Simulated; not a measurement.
# CaO (Fm-3m): I_O, q = −1, part 2 of 2

How does the lattice of CaO (Fm-3m) respond to I_O at charge −1, and which states lie at the filling edge? The model is a cell of 54 host atoms with 1 O taken out and 1 I put in.

Plane-wave PAW DFT, r2SCAN; relaxation and single points of a defect supercell at fixed charge in a uniform background.

So far: Starting point; Relaxation, r2SCAN.

### 2. Relaxation, r2SCAN (continued)

Level of this step: plane-wave PAW DFT, r2SCAN; relaxation of all atoms of a defect supercell at fixed charge in a uniform background; PAW set soft_1.

The steps of the relaxation:

| step | energy less that of the first step (eV) | largest force component (eV/Å) |
| --- | --- | --- |
| 1 | 0.0000 | 8.6462 |
| 2 | -4.7852 | 2.8919 |
| 3 | -6.1348 | 0.4384 |
| 4 | -6.2447 | 0.1091 |
| 5 | -6.2502 | 0.0574 |
| 6 | -6.2525 | 0.0102 |

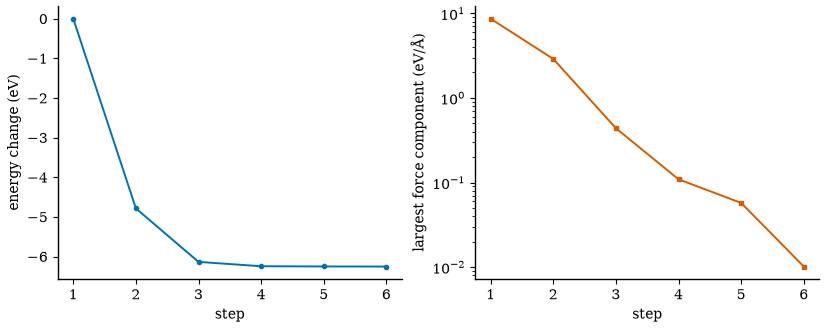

Energy and largest force along the relaxation.

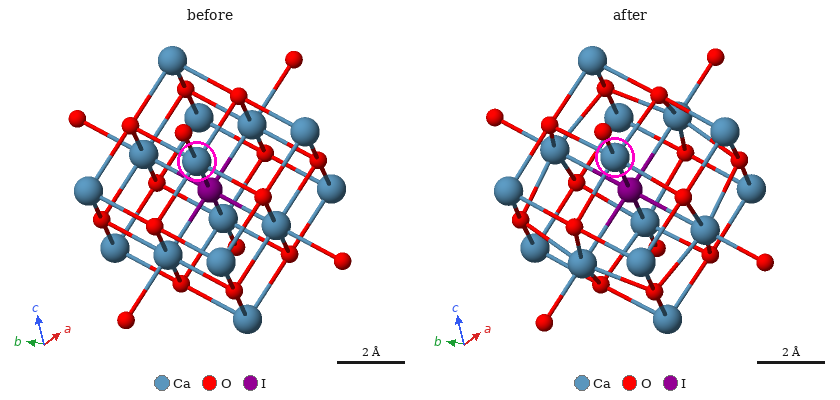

Before and after: the atoms that start within 5 Å of the centre. Ca29, which moves most, is ringed if it is among them.

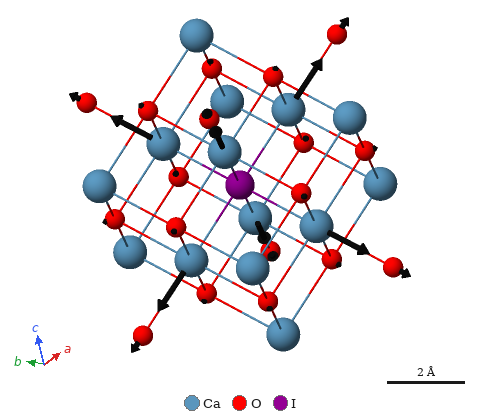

Displacements in the relaxation from the typed sites near the centre, exaggerated, the mean shift taken out; the longest in the cell stands for 0.31 Å.

The atoms that moved most (Å, from the sites as typed, ahead of the random displacement, the mean shift of all atoms taken out):

| atom | dx | dy | dz | length |
| --- | --- | --- | --- | --- |
| Ca29 | 0.006 | 0.005 | -0.313 | 0.313 |
| Ca47 | -0.005 | 0.313 | -0.005 | 0.313 |
| Ca45 | -0.312 | 0.005 | 0.006 | 0.313 |
| Ca35 | 0.311 | -0.005 | -0.006 | 0.312 |
| Ca33 | 0.005 | -0.311 | 0.005 | 0.311 |
| Ca51 | -0.006 | -0.005 | 0.311 | 0.311 |
| O6 | 0.001 | 0.001 | -0.084 | 0.084 |
| O42 | -0.002 | 0.083 | -0.001 | 0.083 |

The largest force component ends at 0.0102 eV/Å, within the tolerance of 0.02 eV/Å. The energy fell by 6.25 eV, counted from the randomly displaced start.

Neighbours of I28 at the end:

| atom | distance (Å) |
| --- | --- |
| Ca45 | 2.709 |
| Ca51 | 2.709 |
| Ca47 | 2.710 |
| Ca33 | 2.710 |
| Ca29 | 2.710 |
| Ca35 | 2.710 |
| O46 | 3.418 |
| O22 | 3.418 |
| O10 | 3.418 |
| O26 | 3.419 |
| O30 | 3.419 |
| O40 | 3.420 |
| O34 | 3.420 |
| O24 | 3.420 |
| O44 | 3.421 |
| O32 | 3.421 |

### 3. Single point

The relaxed structure is kept and the sampling changed to a 2×2×2 shifted mesh. This run also reports how far each state near the gap is spread, and the spin density at the nuclei.

The sampling is now a 2×2×2 shifted mesh.

Input file qm1_M2.point/input.yaml:

```yaml
crystal:
  checkpoint: "../qm1_M2.relax.run"
  host: checkpoint
total_charge: -1
basis:
  ecutwfc: 500
  xc_grid: 2
hamiltonian:
  xc: r2scan
  pseudopotentials: { kind: paw, paw: { folder: soft_1 } }
kpoints:
  mp_grid: { grid: [2, 2, 2], shift: [0.5, 0.5, 0.5] }
magnetization:
  spin_polarized: true
  initial_magnetization: 2
  spin_locking: { lock_magnetization: hard }
scf:
  occupations: { method: fermi_dirac, width: 0.01 }
  max_iter: 60
output:
  forces: true
  eigenvalues: true
  charged_corrections:
    epsilon: 3.85
    static_epsilon: 16.67
    defect_position: [0.5, 0.5, 0.5]
  eigenstates: { localisation: true }
  populations: true
  efg: {}
checkpoint:
  read: "../qm1_M2.relax.run"
  write: "../qm1_M2.point.run"
  compress: false
  write_wavefunctions: false
  write_every: 100000
```

Launch:

```bash
> dft run input.yaml --threads 4 --pin off --max-ram 15073MiB --backend cpu --events-out ev --progress --plain --runs-dir out
```

Numbers of over 12 decimals in the logs are rounded to 6 here.

What it wrote:

```text
[...]
crystal.checkpoint: the structure is that of <dir>, a `relax` run, at its step 6: its result, under r2scan at a charge of -1 e; 54 atoms read, 0 with a starting moment; crystal.structure_sha256 for this input is
I: output.efg is read without spin–orbit coupling, which moves field gradients at and beside such atoms by some per cent and up to a factor of two; PAW files take it under magnetization.noncollinear and magnetization.spin_orbit
[...]
Crystal: 54 atoms, lattice volume = 744.345 Å³
Basis set: ecut = 500 eV, 18883 PW (Γ), exchange–correlation on 150×150×150 points (8 copies of the dense FFT grid, shifted against one another)
Bands: 277, of which v1, the nominal top of the filled ones, is band 222 counted from 1 (221 counted from 0)
Symmetry: 1 space group operations
[...]
k-points: 4 of 8 (time reversal used)
[...]
Stability of the state it starts from, as read at its close in the collinear treatment: not read, because the mixer in use, unlike msr1, does not test its closes by its own steps (another_mixer); its run was given moments
Starting moments: Σ|m| = 2 μB on 54 of 54 sites; this step starts from the density that it was given
[...]
SCF iter  10: F=-71580.382567 eV  HF=-71580.382567 eV  |F-HF|=4.22e-9  |Δ(HF+E_count)|=   7.22e-9  Δρ=7.51e-7 (↑7.30e-7 ↓7.51e-7)  dr2=6.69e-9  dr2_τ=2.92e-10  dr2_m=5.91e-11  M=2.000 μB ∫|m|=2.209 μB  ethr=5.07e-12  ⟨swp⟩=3.0  Hψ=4502  notcnv=0
SCF 1 converged in 10 iterations: F = -71580.382567 eV  dr2 = 6.69e-9
[...]
this state was not tested for a lower state beside it, because the mixer in use, unlike msr1, does not test its closes by its own steps (another_mixer; see scf.mixing.algorithm and scf.lower_state_search)
SCF converged after 10 iterations
Magnetization: 2.0000 μB (223.0000 up, 221.0000 down)
Absolute magnetization: 2.2140 μB (∫|ρ↑−ρ↓|, with the PAW one-centre terms)
[...]
Per-site moments (μB) at R_I (Å): [(0.017232, 0.954796), (-0.00174824, 0.988960), (0.027735, 0.975829), [... 51 left out ...]
Free energy (F): -71580.382567 eV
[...]
Internal energy: -71580.379540 eV  (E = F + TS)
E sigma→0 (E₀):  -71580.381054 eV
Entropy (-TS):   -0.003027 eV (-0.056 meV/atom)
Fermi energy:    12.521923 (↑ 12.801427, ↓ 10.021209) eV
[...]
--- Forces (eV/Å), atoms counted from 1 ---
  atom   1  Ca     0.00054103    -0.00114934     0.00216029
  atom   2  O      0.00438623    -0.00221581    -0.00192436
  [... 19 atoms left out ...]
  atom  22  O     -0.03724762     0.08746402    -0.04195273
  [... 1 atom left out ...]
  atom  24  O     -0.00016911     0.01372362    -0.01460792
  [... 3 atoms left out ...]
  atom  28  I      0.01105100    -0.00300235    -0.00875793
  atom  29  Ca    -0.03861561    -0.03839909     0.08379877
  [... 3 atoms left out ...]
  atom  33  Ca    -0.03320634     0.07903799    -0.03824861
  [... 1 atom left out ...]
  atom  35  Ca    -0.07860223     0.03199323     0.03928288
  [... 4 atoms left out ...]
  atom  40  O     -0.01186073     0.01346838    -0.00506469
  [... 4 atoms left out ...]
  atom  45  Ca     0.07198223    -0.03829019    -0.04073827
  [... 1 atom left out ...]
  atom  47  Ca     0.03584982    -0.08129476     0.03710734
  [... 3 atoms left out ...]
  atom  51  Ca     0.04064410     0.03411894    -0.07321629
  [... 3 atoms left out ...]
  max |Σ_I F_I| component: 6.87e-2 eV/Å
--- PAW observables at the nuclei: V_zz in 10²¹ V/m², potentials from the cell's mean, atoms counted from 1 ---
  [... 42 lines on atoms farther from the defect left out ...]
  atom  22  O  V_zz =    +0.706744   η = 0.4686   by run symmetry: allowed
            electrostatic potential = -625.302184 V   contact ρ = 2155.228467 e/Å³   contact ρ_s (e/Å³): all electrons -0.011309, valence -0.018469
  [... 2 lines on atoms farther from the defect left out ...]
  atom  24  O  V_zz =    +0.614095   η = 0.5888   by run symmetry: allowed
[...]
atom  28  I  V_zz =    -0.547954   η = 0.0590   by run symmetry: allowed
[...]
atom  29  Ca V_zz =    -2.830923   η = 0.0284   by run symmetry: allowed
[...]
atom  33  Ca V_zz =    -2.832777   η = 0.0257   by run symmetry: allowed
[...]
atom  35  Ca V_zz =    -2.828100   η = 0.0305   by run symmetry: allowed
[...]
atom  40  O  V_zz =    +0.612469   η = 0.5984   by run symmetry: allowed
[...]
atom  45  Ca V_zz =    -2.842900   η = 0.0288   by run symmetry: allowed
[...]
atom  47  Ca V_zz =    -2.843787   η = 0.0253   by run symmetry: allowed
[...]
atom  51  Ca V_zz =    -2.826490   η = 0.0280   by run symmetry: allowed
[...]
--- Charged-cell corrections in eV (Makov–Payne, q = -1.000 e, ε = 3.850 of the electrons, 16.670 with the ions) ---
[...]
E_corr1          = +0.595995  (monopole, q²α_M/2εL)
  F Makov-Payne    = n/a  (the rows are of the electrons' constant alone; dft place-levels tells what screens the charge)
[...]
--- Band table (eV; the first three rows and the last of 8) ---
[...]
[... further k-points left out ...]
--- Löwdin populations: 54 sites ---
  site symbol       q [e]    m [muB]
     0     Ca      8.3194     0.0012
     1      O      7.3643    -0.0035
  [... 19 atoms left out ...]
    21      O      7.3635    -0.0032
  [... 1 atom left out ...]
    23      O      7.3641    -0.0041
  [... 3 atoms left out ...]
    27      I     17.5298    -0.0039
    28     Ca      8.3329     0.0022
  [... 3 atoms left out ...]
    32     Ca      8.3329     0.0022
  [... 1 atom left out ...]
    34     Ca      8.3329     0.0022
  [... 4 atoms left out ...]
    39      O      7.3641    -0.0041
  [... 4 atoms left out ...]
    44     Ca      8.3329     0.0022
  [... 1 atom left out ...]
    46     Ca      8.3329     0.0022
  [... 3 atoms left out ...]
    50     Ca      8.3329     0.0022
  [... 3 atoms left out ...]
  spilling = 0.022340 (of n_electrons = 444.000000)
```

The job ended after 5.2 min (4 threads of Intel Xeon Platinum 8259CL at 2.50GHz (Skylake/Cascade Lake), shared host; peak memory 5.5 GiB; 17 min of CPU time).

Under r2SCAN at a 2×2×2 shifted mesh the largest force component on this structure is 0.09 eV/Å.

From eigenstates.tsv, first k-point; energies on the run's zero. The participation number counts the atoms that a state is spread over, of 54; bands count from 0.

| spin | band | energy (eV) | occupation | participation | largest share on | share |
| --- | --- | --- | --- | --- | --- | --- |
| down | 215 | 7.503 | 1.00 | 23.7 | O2 | 0.08 |
| down | 216 | 7.524 | 1.00 | 26.1 | O2 | 0.06 |
| down | 217 | 7.525 | 1.00 | 26.2 | O2 | 0.06 |
| down | 218 | 7.659 | 1.00 | 27.3 | O10 | 0.05 |
| down | 219 | 7.804 | 1.00 | 27.4 | O44 | 0.06 |
| down | 220 | 7.804 | 1.00 | 27.3 | O40 | 0.06 |
| down | 221 | 12.437 | 0.00 | 45.4 | Ca29 | 0.03 |
| down | 222 | 12.437 | 0.00 | 45.4 | Ca35 | 0.03 |
| down | 223 | 12.563 | 0.00 | 42.9 | I28 | 0.04 |
| down | 224 | 12.880 | 0.00 | 43.6 | Ca29 | 0.04 |
| down | 225 | 12.880 | 0.00 | 43.6 | Ca45 | 0.04 |
| up | 220 | 7.806 | 1.00 | 27.3 | O40 | 0.06 |
| up | 221 | 12.334 | 1.00 | 45.2 | Ca29 | 0.03 |
| up | 222 | 12.334 | 1.00 | 45.2 | Ca35 | 0.03 |
| up | 223 | 12.467 | 1.00 | 42.1 | I28 | 0.05 |
| up | 224 | 12.777 | 0.92 | 43.6 | Ca29 | 0.04 |
| up | 225 | 12.778 | 0.92 | 43.6 | Ca45 | 0.04 |
| up | 226 | 13.087 | 0.00 | 43.7 | Ca49 | 0.03 |
| up | 227 | 13.450 | 0.00 | 46.2 | Ca33 | 0.03 |
| up | 228 | 13.450 | 0.00 | 46.2 | Ca35 | 0.03 |
| up | 229 | 13.476 | 0.00 | 47.8 | Ca11 | 0.03 |
| up | 230 | 13.729 | 0.00 | 52.1 | Ca29 | 0.02 |

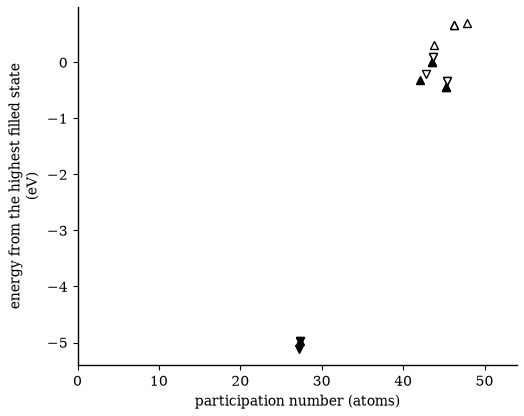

States next to the filling edge at the first k-point: energy against spread. Filled marks are occupied, open marks empty; triangles up and down are the spins.

Valence electrons by atom (Löwdin), nearest atoms first, with the excess over far atoms of the same element, which can also hold differences between inequivalent host sites (the log counts sites from 0):

| atom | distance from the centre (Å) | electrons | excess |
| --- | --- | --- | --- |
| I28 | 0.01 | 17.530 | - |
| Ca47 | 2.70 | 8.333 | 0.001 |
| Ca29 | 2.70 | 8.333 | 0.001 |
| Ca45 | 2.71 | 8.333 | 0.001 |
| Ca35 | 2.71 | 8.333 | 0.001 |
| Ca51 | 2.72 | 8.333 | 0.001 |
| Ca33 | 2.72 | 8.333 | 0.001 |
| O24 | 3.41 | 7.364 | -0.005 |

The atoms' spheres hold 0.68 of the 2 μB, none over 0.04 μB.

Isotropic hyperfine couplings from the contact spin densities (Fermi contact term with core polarisation, no dipolar part), the largest:

| atom | isotope | distance from the centre (Å) | contact spin density (e/Å³) | A (MHz) |
| --- | --- | --- | --- | --- |
| I28 | 127I | 0.01 | -0.887 | -59.2 |
| Ca45 | 43Ca | 2.71 | -0.0846 | 1.9 |
| Ca35 | 43Ca | 2.71 | -0.0846 | 1.9 |
| Ca51 | 43Ca | 2.72 | -0.0844 | 1.9 |
| Ca29 | 43Ca | 2.70 | -0.0844 | 1.9 |
| Ca47 | 43Ca | 2.70 | -0.0844 | 1.9 |
| Ca33 | 43Ca | 2.72 | -0.0843 | 1.9 |
| Ca7 | 43Ca | 5.35 | -0.0653 | 1.5 |
| Ca13 | 43Ca | 5.36 | -0.0653 | 1.5 |
| Ca19 | 43Ca | 5.35 | -0.0652 | 1.5 |

From the caveats of place-levels on the r2SCAN run of this state at a 2×2×2 shifted mesh, each cut to its opening words:

- charge −1 (2 μB): it parts from the run at its places by a charge that spreads by about 3.3 Å along one vector (1.4 Å or more is wide), by its potential at epsilon 3.85, taken [...]
- charge −1 (2 μB): its alignment with the host at atomic sites is doubtful: the cell is too small to show whether the defect's potential has decayed: take a larger one
- charge −1 (2 μB): its moments are held at its close (magnetization.spin_locking), by a field of 0.280 eV a Bohr magneton, and its energy and levels are of the state that this [...]
- charge −1 (2 μB): flagged: stability check not made

### 4. Outcome

```json
{
  "charge": "−1",
  "total moment": "2.00 μB, locked in the input",
  "energy over the lowest state of this charge, uncorrected": "0.33 eV",
  "energy gained in the first finished relaxation of this state as set up": "6.25 eV, from the randomly displaced start",
  "largest displacement from the ideal sites": "0.31 Å",
  "neighbours of I28": "Ca 2.71, Ca 2.71, Ca 2.71, Ca 2.71, Ca 2.71, Ca 2.71 Å",
  "move of I28 off its site": "0.00 Å",
  "states at the filling edge": "filled in part"
}
```

In words: At charge −1 the cell relaxes by 6.25 eV from its start (a figure that depends in part on that start) in its first finished relaxation; after the last one (r2SCAN) atoms stand up to 0.31 Å from the ideal sites. place-levels (r2SCAN) holds charge −1 at 0 μB (lowest) and 2 μB (0.34 eV over the lowest), and puts (0/−1) at 4.24 eV (with band filling) above the valence top, with a gap of 4.20 eV. Another run of this charge, with another spin or start, lies 0.33 eV lower under r2SCAN at a 2×2×2 shifted mesh, so this is not the ground state. The energy fell by 6.252 eV from the randomly displaced start; against the sites as typed, Ca29 ends farthest off, by 0.31 Å, once the mean shift is taken out. Under r2SCAN at a 2×2×2 shifted mesh, some levels at the filling edge are filled in part, under a smearing of 0.01 eV. Under r2SCAN the spin or a carrier reads as spread out; as far as it is, those hyperfine couplings shrink as the cell grows and aren't those of a centre alone. Keep in mind: r2SCAN makes the gap too small and tends to spread out bound carriers; spin–orbit coupling, which can matter with heavy atoms, is left out.

[Logs are printed without paths, hosts, clocks, repeated set-up lines and the standing remarks that a program may print on its own settings, such as how far it seeks lower states.]

[Hosts, paths, dates, database ids (printed as entryN), source tags and the programs' standing remarks are cut or masked in the printed files.]

[A defect's name tells the site on which it was built; relaxed atoms can leave that site.]

[For some hosts the program warned that the k-mesh of the response run may be too coarse for force constants and the static dielectric constant; such warnings are not shown here.]
